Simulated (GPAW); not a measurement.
# The O K absorption edge of SrHfO₃: what the core hole does

SrHfO₃ in the cubic space group Pm3̄m; a = 4.114 Å. The absorbing O atom has two Hf at 2.06 Å as nearest neighbours. GPAW gave the spectrum, with LDA and dipole transitions into the empty bands. The lines are broadened by a Gaussian of 0.9 eV full width that widens to 3.5 eV at 25 eV.

Both curves are for the same site and scaled to the same mean over the first 20 eV, so a change of the whole doesn't show. Each counts energy from its own lowest empty level, which the hole pulls down as well. On this axis features above it can thus move up, and out of the first few eV.

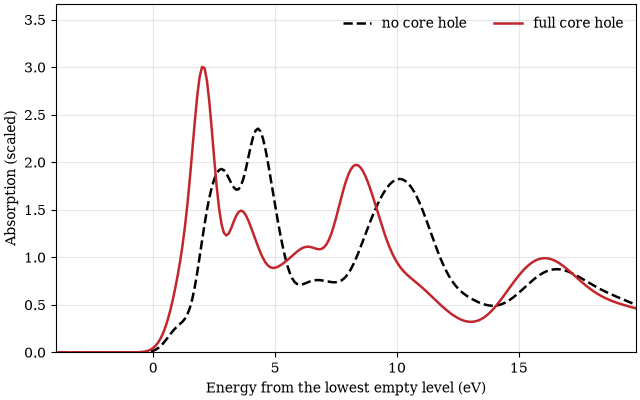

Point by point the curves differ by up to 63 % of the greatest height. The holes repeat every 7.1 Å, close enough that they may still act on each other.

Unless a measurement is named, the values are calculated.

Run times and hardware (GPAW, LDA, SrHfO3, cutoff 500 eV), all on 4 MPI ranks of Arm Neoverse V1, shared host:

| run | atoms | k-mesh | spectrum's k-mesh | empty bands | core hole | wall time |
| --- | --- | --- | --- | --- | --- | --- |
| SCF | 5 | 6×6×6 | – | – | – | 15 s |
| core-level spectrum | 5 | 6×6×6 | 6×6×6 | 50 | – | 37 s |
| core-level spectrum | 20 | 3×3×3 | 4×4×4 | 188 | FCH | 6.5 min |
